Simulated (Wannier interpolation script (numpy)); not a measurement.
# FePt under strain: anomalous Hall conductivity

Tetraferroplatinum (FePt) in the tetragonal space group P4/mmm; a = 2.724 Å and c = 3.720 Å. The sum runs over 110 × 110 × 88 k-points of a Wannier model, built from a PBE run with spin–orbit coupling in Quantum ESPRESSO on 5 × 5 × 4 points, with Fermi occupations at 300 K. Counted along the magnetisation. The other runs scale all edges of this cell.

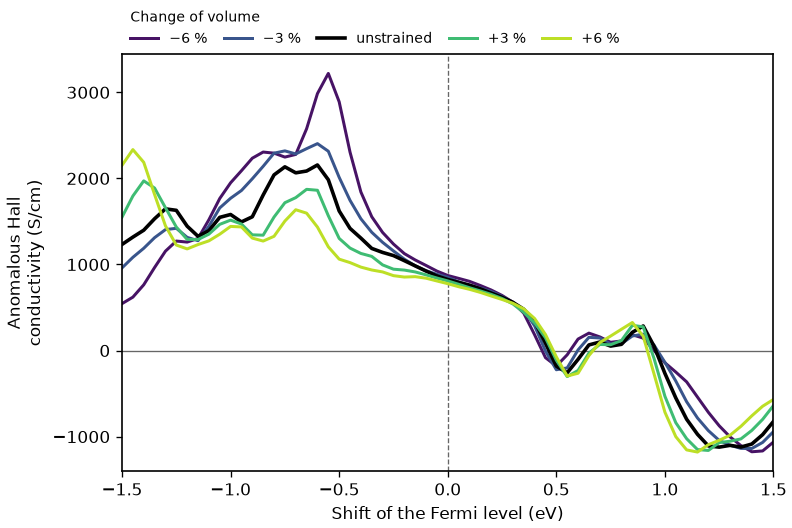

| change of volume | cell volume (Å³) | spin moment (μB a cell) | anomalous Hall conductivity at the Fermi level (S/cm) |
| --- | --- | --- | --- |
| −6 % | 25.94 | 3.22 | 872 |
| −3 % | 26.77 | 3.27 | 851 |
| unstrained | 27.59 | 3.33 | 825 |
| +3 % | 28.42 | 3.38 | 809 |
| +6 % | 29.25 | 3.42 | 777 |

At the Fermi level the anomalous Hall conductivity falls steadily from 872 to 777 S/cm as the cell grows. Each curve has its own Fermi level as zero. The sums over the strained cells run over 110 × 110 × 88 or 115 × 115 × 92 points. The sum holds the intrinsic contribution only, without scattering.

Values given without a source come from calculations.

Measured cost of this study's runs, whether or not they are used above (PBE, spin-orbit, FePt, 2 atoms, cutoff 1047.6 eV), on shared hosts:

| program | run | k-mesh | hardware | runs | wall time |
| --- | --- | --- | --- | --- | --- |
| Quantum ESPRESSO's pw.x | SCF | 8×8×6 | 8 MPI ranks of AMD EPYC 7B13 (Zen 3) | 5 | 25 to 29 s each |
| Quantum ESPRESSO's pw.x | states at fixed density | 5×5×4 | 8 MPI ranks of AMD EPYC 7B13 (Zen 3) | 5 | 43 to 49 s each |
| Wannier interpolation script | sums over meshes up to 110×110×88 | 5×5×4 | 8 threads of AMD EPYC 7B13 (Zen 3) | 3 | 60 to 65 s each |
| Wannier interpolation script | sums over meshes up to 115×115×92 | 5×5×4 | 8 threads of AMD EPYC 7B13 (Zen 3) | 2 | 61 to 63 s each |

Each time is that of one step. Some steps read the files of earlier runs, which need not all be listed here.
